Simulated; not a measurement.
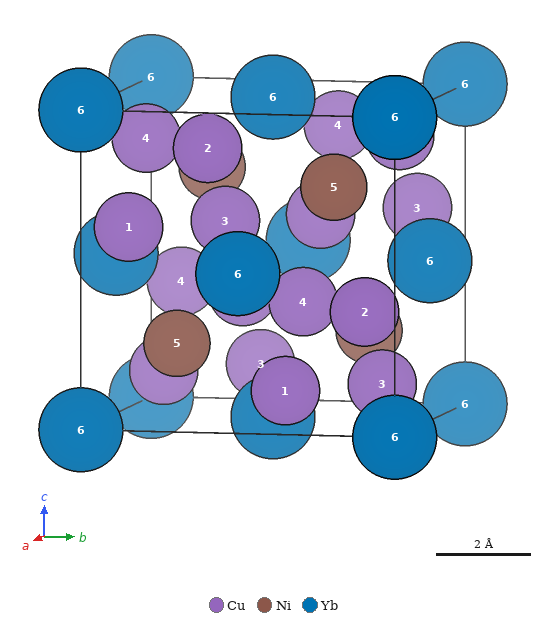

*The structure (spheres-only view of the cell 4 times as large as that of the calculation, set on its symmetry axes, seen slightly off an axis; atoms are numbered from 1 in the order of the input). An atom can appear more than once, as a periodic image.*

Run report: YbCu$_{4}$Ni, single-point calculation

The run: single-point calculation of YbCu$_{4}$Ni (6 atoms in the cell). Method and program: DFT, PBEsol, plane waves, PAW, no spin polarisation.

The structure derives from a Materials Project entry. Figures and captions count atoms from 1; the log counts them from 0 in places.

The input
```yaml
crystal:
  lattice:
    - [0.0, 3.4309393408, 3.4309393408]
    - [3.4309393408, 0.0, 3.4309393408]
    - [3.4309393408, 3.4309393408, 0.0]
  atoms:
    - { symbol: Cu, position: [0.6239866089, 0.1280401733, 0.6239866089] }
    - { symbol: Cu, position: [0.6239866089, 0.6239866089, 0.1280401733] }
    - { symbol: Cu, position: [0.6239866089, 0.6239866089, 0.6239866089] }
    - { symbol: Cu, position: [0.1280401733, 0.6239866089, 0.6239866089] }
    - { symbol: Ni, position: [0.25, 0.25, 0.25] }
    - { symbol: Yb, position: [0.0, 0.0, 0.0] }
  symmetry: { detect: false }
basis:
  ecutwfc: 420
kpoints:
  mp_grid: { grid: [8, 8, 8] }
hamiltonian:
  xc: pbesol
scf:
  occupations: { method: gaussian, width: 0.05 }
  mixing: { algorithm: broyden, beta: 0.1, ndim: 8 }
  lower_state_search: light
output:
  forces: true
  eigenvalues: true
  stress: true
```

Command:
```bash
dft run input.yaml --threads 8 --pin off --max-ram 14336MiB --backend cpu --events-out ev --progress --plain --runs-dir out
```

Log
```
Engine: dft, aarch64-unknown-linux-gnu
Pseudopotentials: kind: paw
Pseudopotential: Cu, paw, valence charge 19, recommended cutoff 420 eV (normal), Cu.paw
Pseudopotential: Ni, paw, valence charge 18, recommended cutoff 420 eV (normal), Ni.paw
Pseudopotential: Yb, paw, valence charge 24, recommended cutoff 420 eV (normal), Yb.paw
Functional definition: PBEsol
  exchange = pbesol_x
  correlation = pbesol_c
Crystal: 6 atoms, lattice volume = 80.774 Å³
Basis set: ecut = 420 eV, 1591 PW (Γ), exchange–correlation on 72×72×72 points (8 copies of the dense FFT grid, shifted against one another)
Bands: 71, of which v1, the nominal top of the filled ones, is band 59 counted from 1 (58 counted from 0)
Symmetry: 1 space group operations
k-points: 260 of 512 (time reversal used)
Non-local potential: Cu, projectors of the file, l = 0: 3, l = 1: 2, l = 2: 3, l = 3: 1
Non-local potential: Ni, projectors of the file, l = 0: 3, l = 1: 2, l = 2: 3, l = 3: 1
Non-local potential: Yb, projectors of the file, l = 0: 3, l = 1: 2, l = 2: 2, l = 3: 3
PAW form: soft (Blöchl's): semilocal exchange-correlation on the pseudo side does not see the compensation charge
PAW frozen core: Cu, regenerated for the run's functional, and the local potential with it (the file was generated under x = pbe(κ = 0.804, μ = 0.2195149727645171), c = pbe(β = 0.06672455060314922))
PAW frozen core: Ni, regenerated for the run's functional, and the local potential with it (the file was generated under x = pbe(κ = 0.804, μ = 0.2195149727645171), c = pbe(β = 0.06672455060314922))
PAW frozen core: Yb, regenerated for the run's functional, and the local potential with it (the file was generated under x = pbe(κ = 0.804, μ = 0.2195149727645171), c = pbe(β = 0.06672455060314922))
PAW one-centre angular grid: Cu, 590 points (default); XC on 64 Gauss nodes
PAW one-centre angular grid: Ni, 590 points (default); XC on 64 Gauss nodes
PAW one-centre angular grid: Yb, 590 points (default); XC on 64 Gauss nodes
Initial density: superposition of atomic densities (neutral atoms: chi_scale 0, normalization atom), corrected by the library's trained network
Initial wavefunctions: pseudopotential atomic-orbital guess
Functional: x = pbesol(κ = 0.804, μ = 0.12345679012345678), c = pbesol(β = 0.046)
SCF iter   1: F=—  HF=-45837.080781 eV  |F-HF|=—  |Δ(HF+E_count)|=         —  Δρ=2.52e-2  dr2=3.94e-1  ethr=1.77e-3  ⟨swp⟩=5.3  Hψ=75190  notcnv=0  defer=792
preconditioner: auto → Kerker (q_TF=auto, 2.906 Å⁻¹)  [metal: Δε(μ)=0.028 eV  Ē_g=9.360 eV  σ=0.050 eV  W_gap=0.29  n_scr=26 (ndim 8)  ℏωp=36.0 eV  f_vac=0.000  D(μ)=4.63/eV (n_scr^D=58)]
SCF iter   2: F=—  HF=-45837.059920 eV  |F-HF|=—  |Δ(HF+E_count)|=   2.09e-2  Δρ=1.42e-2  dr2=1.22e-1  ethr=3.34e-4  ⟨swp⟩=2.2  Hψ=28780  notcnv=0  defer=1313  κ⁻¹=1.0e0(r=1)
SCF iter   3: F=—  HF=-45837.051135 eV  |F-HF|=—  |Δ(HF+E_count)|=   8.79e-3  Δρ=1.08e-2  dr2=6.76e-2  ethr=1.04e-4  ⟨swp⟩=2.0  Hψ=27964  notcnv=0  defer=1313  κ⁻¹=1.4e-2(r=2)
SCF iter   4: F=—  HF=-45837.045147 eV  |F-HF|=—  |Δ(HF+E_count)|=   5.99e-3  Δρ=1.26e-3  dr2=1.44e-3  ethr=5.73e-5  ⟨swp⟩=2.0  Hψ=27824  notcnv=0  defer=1313  κ⁻¹=4.5e-4(r=3)
SCF iter   5: F=—  HF=-45837.044824 eV  |F-HF|=—  |Δ(HF+E_count)|=   3.22e-4  Δρ=1.80e-3  dr2=2.38e-3  ethr=1.22e-6  ⟨swp⟩=2.0  Hψ=28744  notcnv=0  defer=1313  κ⁻¹=6.8e-6(r=4)
SCF iter   6: F=—  HF=-45837.044088 eV  |F-HF|=—  |Δ(HF+E_count)|=   7.36e-4  Δρ=8.50e-4  dr2=2.48e-4  ethr=1.22e-6  ⟨swp⟩=2.1  Hψ=30311  notcnv=0  defer=1313  κ⁻¹=8.8e-8(r=5)
SCF iter   7: F=—  HF=-45837.044327 eV  |F-HF|=—  |Δ(HF+E_count)|=   2.39e-4  Δρ=1.67e-3  dr2=1.87e-3  ethr=2.10e-7  ⟨swp⟩=2.1  Hψ=28943  notcnv=0  defer=1313  κ⁻¹=3.4e-8(r=6)
SCF iter   8: F=—  HF=-45837.044310 eV  |F-HF|=—  |Δ(HF+E_count)|=   1.72e-5  Δρ=8.88e-4  dr2=6.32e-4  ethr=2.10e-7  ⟨swp⟩=2.6  Hψ=30108  notcnv=0  defer=1313  κ⁻¹=1.1e-8(r=7)
SCF iter   9: F=—  HF=-45837.044343 eV  |F-HF|=—  |Δ(HF+E_count)|=   3.34e-5  Δρ=1.62e-3  dr2=2.07e-3  ethr=2.10e-7  ⟨swp⟩=2.0  Hψ=28184  notcnv=0  defer=1313  κ⁻¹=3.9e-9(r=8)
SCF iter  10: F=—  HF=-45837.044255 eV  |F-HF|=—  |Δ(HF+E_count)|=   8.84e-5  Δρ=7.50e-4  dr2=4.33e-4  ethr=2.10e-7  ⟨swp⟩=2.0  Hψ=20697  notcnv=0  defer=1313  κ⁻¹=2.0e-8(r=8)
SCF iter  11: F=—  HF=-45837.044239 eV  |F-HF|=—  |Δ(HF+E_count)|=   1.58e-5  Δρ=2.51e-4  dr2=5.12e-5  ethr=2.10e-7  ⟨swp⟩=2.1  Hψ=22077  notcnv=0  defer=1313  κ⁻¹=3.1e-8(r=8)
SCF iter  12: F=—  HF=-45837.044175 eV  |F-HF|=—  |Δ(HF+E_count)|=   6.42e-5  Δρ=1.33e-4  dr2=1.46e-5  ethr=4.33e-8  ⟨swp⟩=2.0  Hψ=27965  notcnv=0  defer=1313  κ⁻¹=7.6e-8(r=8)
SCF iter  13: F=—  HF=-45837.044173 eV  |F-HF|=—  |Δ(HF+E_count)|=   1.77e-6  Δρ=1.03e-4  dr2=8.23e-6  ethr=1.24e-8  ⟨swp⟩=1.4  Hψ=17749  notcnv=0  defer=1313  κ⁻¹=4.3e-8(r=8)
SCF iter  14: F=—  HF=-45837.044173 eV  |F-HF|=—  |Δ(HF+E_count)|=   3.14e-7  Δρ=9.27e-5  dr2=6.98e-6  ethr=6.97e-9  ⟨swp⟩=1.1  Hψ=17306  notcnv=0  defer=1313  κ⁻¹=2.2e-7(r=8)
SCF iter  15: F=—  HF=-45837.044173 eV  |F-HF|=—  |Δ(HF+E_count)|=   1.79e-7  Δρ=6.45e-5  dr2=3.33e-6  ethr=5.92e-9  ⟨swp⟩=1.1  Hψ=17211  notcnv=0  defer=1313  κ⁻¹=1.3e-7(r=8)
SCF iter  16: F=—  HF=-45837.044172 eV  |F-HF|=—  |Δ(HF+E_count)|=   1.76e-7  Δρ=4.47e-5  dr2=1.60e-6  ethr=2.82e-9  ⟨swp⟩=1.4  Hψ=17920  notcnv=0  defer=1313  κ⁻¹=1.3e-8(r=8)
SCF iter  17: F=—  HF=-45837.044172 eV  |F-HF|=—  |Δ(HF+E_count)|=   2.43e-7  Δρ=1.60e-5  dr2=1.59e-7  ethr=1.36e-9  ⟨swp⟩=2.0  Hψ=29177  notcnv=0  defer=1313  κ⁻¹=4.7e-9(r=8)
SCF iter  18: F=—  HF=-45837.044173 eV  |F-HF|=—  |Δ(HF+E_count)|=   2.87e-7  Δρ=6.32e-5  dr2=3.05e-6  ethr=8.47e-11  ⟨swp⟩=10.9  Hψ=108623  notcnv=0  κ⁻¹=2.3e-8(r=8)
SCF iter  19: F=-45837.044172 eV  HF=-45837.044172 eV  |F-HF|=3.07e-8  |Δ(HF+E_count)|=   3.07e-7  Δρ=1.11e-5  dr2=6.77e-8  ethr=8.47e-11  ⟨swp⟩=4.3  Hψ=94741  notcnv=0
SCF 1 converged in 19 iterations: F = -45837.044172 eV  dr2 = 6.77e-8
  greatest PAW one-centre occupation: 1.001 electrons in one spin orbital (limit 2), on the Ni atom at site 4 (counted from 0), in its partial waves of l = 1
```

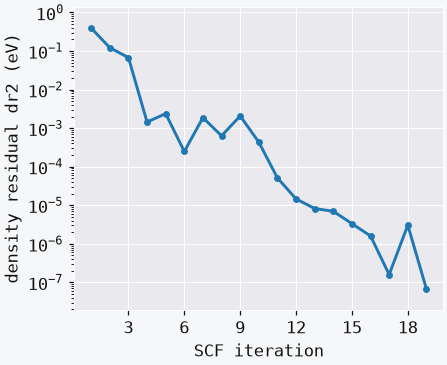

*Convergence of the self-consistent field: density residual dr2 against the SCF iteration.*

The residual falls unevenly and jumps up by a factor of two or more 3 times on the way down.

```
SCF converged after 19 iterations
Stability not checked: this state was not tested for a lower state beside it, because the mixer in use, unlike msr1, does not test its closes by its own steps (another_mixer; see scf.mixing.algorithm and scf.lower_state_search)
Free energy (F): -45837.044172 eV
Harris-Foulkes:  -45837.044172 eV  (|F-HF|=3.07e-8)
Internal energy: -45837.037909 eV  (E = F + TS)
E sigma→0 (E₀):  -45837.041040 eV
Entropy (-TS):   -0.006264 eV (-1.044 meV/atom)
Fermi energy:    16.897146 eV
--- Per-component energies (eV) ---
  E_band       = -1577.353307
  E_kinetic    = 1853.388749
  E_local      = -25318.672466  (includes V_loc(G=0)·N_el)
  E_nonlocal   = 2736.949630
  E_hartree    = 11060.584839
  E_xc         = -608.517802
  E_vxc        = -781.388830  (∫ρ·V_xc dr)
  E_paw        = -15325.784119  (= ΣΔE_a)
  E_vpaw       = -2188.831234  (= ΣTr[D̂ρ^β])
  E_aug_tail   = 0.001477  (compensation charges beyond the density's cutoff)
  E_ewald      = -20237.139509
  E_core_change = 2.151292  (= ΣΔE_core)
  E_smearing   = -0.006264  (= −TS)
  E_closure    = -0.000000  (closes the sum)
  Σ components = -45837.044172   (vs F -45837.044172, Δ=0.00e0)
--- Forces (eV/Å), atoms counted from 1 ---
  atom   1  Cu     0.00129367    -0.00129361     0.00129368
  atom   2  Cu     0.00129360     0.00129360    -0.00129357
  atom   3  Cu    -0.00129352    -0.00129350    -0.00129351
  atom   4  Cu    -0.00129371     0.00129374     0.00129373
  atom   5  Ni    -0.00000000     0.00000003     0.00000009
  atom   6  Yb     0.00000002    -0.00000003    -0.00000010
  max |Σ_I F_I| component: 3.23e-7 eV/Å
--- Stress (GPa, compression-positive) ---
        0.014332       0.000002       0.000001
        0.000002       0.014332      -0.000000
        0.000001      -0.000000       0.014332
  P = ⅓ Tr σ = 0.0143 GPa (0.143 kbar)
--- Band table (eV; the first three rows and the last of 260) ---
  k-point 0: bands = ["-95.6513", "-95.6319", "-95.6319", "-95.6319", "-85.0800", "-53.3089", "-53.2022", "-53.2022", "-53.2022", "-53.1570", "-53.1570", "-53.1130", "-53.1130", "-53.1130", "-53.1010", "-53.1010", "-53.1010", "-45.6383", "-45.6383", "-45.6383", "-34.0964", "-6.4374", "-6.4374", "-6.4374", "8.1991", "11.6542", "12.2231", "12.2231", "12.2231", "12.9841", "12.9841", "13.0241", "13.0241", "13.0241", "14.4426", "14.4426", "14.4426", "14.4542", "14.4542", "14.4542", "14.4920", "14.4920", "15.3451", "15.3451", "15.3451", "15.3824", "15.3824", "15.7189", "15.7189", "15.7189", "16.2305", "16.5565", "16.5565", "16.5565", "16.6196", "16.6196", "16.6196", "17.0596", "17.0624", "17.0624", "17.0624", "19.2157", "19.2157", "21.4623", "21.4623", "21.4623", "21.5240", "25.0902", "25.0902", "25.0902", "27.4318"]
  k-point 1: bands = ["-95.6508", "-95.6324", "-95.6319", "-95.6319", "-85.0800", "-53.3049", "-53.2021", "-53.2006", "-53.2006", "-53.1560", "-53.1560", "-53.1172", "-53.1138", "-53.1138", "-53.1027", "-53.1027", "-53.1010", "-45.6382", "-45.6382", "-45.6382", "-34.0964", "-6.4421", "-6.4378", "-6.4378", "8.3737", "11.7043", "12.2336", "12.2598", "12.2598", "12.9632", "12.9997", "12.9997", "13.0668", "13.0668", "14.3280", "14.3625", "14.3625", "14.4076", "14.4076", "14.4488", "14.4769", "14.4769", "15.0543", "15.0543", "15.3450", "15.5022", "15.5417", "15.5417", "15.8395", "15.8395", "15.9323", "16.5299", "16.5685", "16.5685", "16.6222", "16.6278", "16.6278", "16.6678", "17.1028", "17.1028", "17.4854", "19.2022", "19.2022", "21.4619", "21.6420", "21.6420", "22.1546", "24.4713", "24.8720", "24.8720", "27.4340"]
  k-point 2: bands = ["-95.6493", "-95.6339", "-95.6319", "-95.6319", "-85.0800", "-53.2945", "-53.2018", "-53.1967", "-53.1967", "-53.1530", "-53.1530", "-53.1281", "-53.1175", "-53.1175", "-53.1060", "-53.1060", "-53.1010", "-45.6383", "-45.6382", "-45.6382", "-34.0962", "-6.4532", "-6.4386", "-6.4386", "8.8753", "11.7775", "12.2919", "12.3575", "12.3575", "12.8019", "13.0472", "13.0472", "13.1949", "13.1949", "14.0155", "14.1348", "14.1348", "14.2470", "14.2470", "14.4360", "14.4688", "14.4688", "14.5438", "14.7331", "14.7331", "15.3450", "15.7387", "15.7387", "15.7787", "15.9437", "15.9437", "16.4845", "16.5852", "16.5852", "16.6283", "16.6301", "16.6417", "16.6417", "17.2397", "17.2397", "17.6208", "19.2453", "19.2453", "21.4617", "21.8087", "21.8087", "22.6043", "24.6623", "24.6623", "25.3776", "27.4295"]
  k-point 259: bands = ["-95.6466", "-95.6367", "-95.6319", "-95.6319", "-85.0800", "-53.2770", "-53.2007", "-53.1912", "-53.1912", "-53.1469", "-53.1410", "-53.1410", "-53.1329", "-53.1329", "-53.1082", "-53.1082", "-53.1010", "-45.6383", "-45.6382", "-45.6382", "-34.0959", "-6.4688", "-6.4397", "-6.4397", "10.1945", "11.2004", "12.3935", "12.5227", "12.5227", "12.7113", "13.2460", "13.2460", "13.3475", "13.4684", "13.5502", "13.5502", "13.6201", "13.6201", "13.7962", "13.7962", "14.4181", "14.4424", "14.4424", "14.5790", "14.5790", "15.3450", "15.9032", "15.9032", "15.9502", "15.9918", "15.9918", "16.4145", "16.5826", "16.5826", "16.6368", "16.6373", "16.6373", "16.7081", "17.3591", "17.5314", "17.5314", "19.6879", "19.6879", "20.5025", "20.9856", "20.9856", "25.7394", "26.0497", "26.0497", "26.0561", "26.6831"]
```

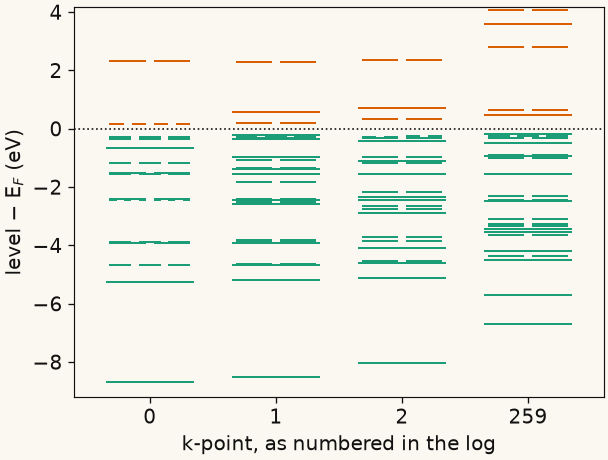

*Kohn–Sham levels near the Fermi level (dotted) at the few k-points that the log prints; levels within 0.02 eV of each other stand side by side.*

The system is metallic on the full mesh.

Key numbers

- outcome: converged
- space group (tolerance 0.01 Å): F-43m (216)
- electrons treated: 118
- free energy: −45837.0442 eV
- Fermi energy: 16.897 eV
- gap on the k-point mesh: none (metallic)
- pressure: 0.01 GPa
- largest force (length of the vector): 0.002 eV/Å
- hardware: 8 threads of Arm Neoverse V2, 24 GiB of memory available, shared host
- wall time: 37 s (CPU time 4.9 min)
- peak memory: 1.3 GiB

Settings chosen away from the usual ones: scf.mixing.algorithm set to broyden; scf.mixing.beta set to 0.1; scf.mixing.ndim set to 8; scf.lower_state_search set to light; crystal.symmetry set to {"detect": false}. The run has no spin polarisation, so a magnetic state may lie lower.
